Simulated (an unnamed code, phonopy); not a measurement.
## NbC (Niobocarbide): free energy at 300 K against volume, fitted and tested on a withheld row

System: NbC (Niobocarbide), 1 Nb and 1 C in the cell, space group Fm-3m. From the study “Grüneisen parameters and expansion of NbC (Niobocarbide, Fm-3m)”.

Method: DFT PBEsol, scalar-relativistic, plane waves, PAW; PAW set soft_1 (unnamed code). Settings shared by all rows: cutoff 420 eV.

Results; the value marked ? is withheld:

```tsv
volume (Å³/atom)	free energy at 300 K (meV/atom)
10.683	17.59
10.848	6.93
11.013	1.61
11.179	?
11.344	5.36
11.564	17.36
```

Q: Choose a law, fit it, and give the withheld free energy at 300 K (volume = 11.179 Å³/atom).

**Law.** Energy against volume follows the Birch–Murnaghan form, which is a polynomial in the Eulerian strain: second order (which fixes B′ at 4), a parabola in t = (V/11.179)^(−2/3) − 1. In symbols, E = c0 + c1 t + c2 t², with free energy at 300 K in meV/atom.

**Fit.** Least squares on 5 rows gives c0 = 1.1906, c1 = -195.475 and c2 = 23726.8.

```tsv
volume (Å³/atom)	t	computed	fit	computed − fit
10.683	0.030718	17.59	17.574	0.016
10.848	0.02024	6.93	6.954	-0.024
11.013	0.010024	1.61	1.615	-0.005
11.344	-0.0097204	5.36	5.333	0.027
11.564	-0.02232	17.36	17.374	-0.014
```

The slope vanishes at t = 0.004119, so the minimum lies at V = 11.179 × (1 + t)^(−3/2) = 11.11 Å³/atom. There B = V d²E/dV² = (4/9)(1 + t)² (d²E/dt²) / V = 307 GPa.

**Prediction.** At volume = 11.179 Å³/atom, t = 0, so the law predicts 1.191 meV/atom. The computed value is 1.20 meV/atom, 0.009 above the prediction. The row lies between fitted rows, so this is an interpolation. The miss is smaller than the rms residual of the fit, 0.019.

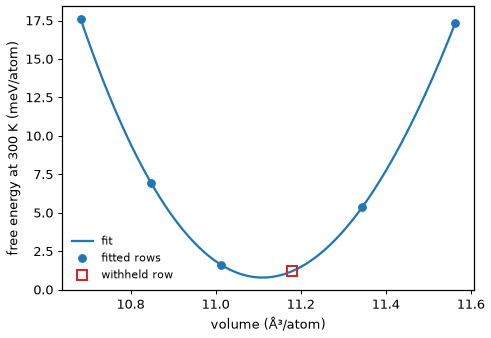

The rows, the fitted law and the withheld row.

Wall times in the study that this comes from, which may hold more runs than are used here (unnamed code, PBEsol, NbC, 2 atoms, cutoff 420 eV), all on 8 threads of Arm Neoverse N1, shared host:

| run | k-mesh | q-mesh | runs | wall time |
| --- | --- | --- | --- | --- |
| SCF | 8×8×8 | – | 1 | 1.1 s |
| cell relaxation | 16×16×16 | – | 2 | 2.8 to 4.9 s each |
| DFPT phonons | 16×16×16 | 4×4×4 | 6 | 3.7 to 3.8 min each |
| SCF | 16×16×16 | – | 5 | 1.1 to 1.6 s each |

[Logs are printed without paths, hosts, clocks, repeated set-up lines and the standing remarks that a program may print on its own settings, such as how far it seeks lower states.]

[Hosts, paths, dates, database ids (printed as entryN), source tags and the programs' standing remarks are cut or masked in the printed files.]

[A step with changed settings may run another functional than the one named; its input shows which.]
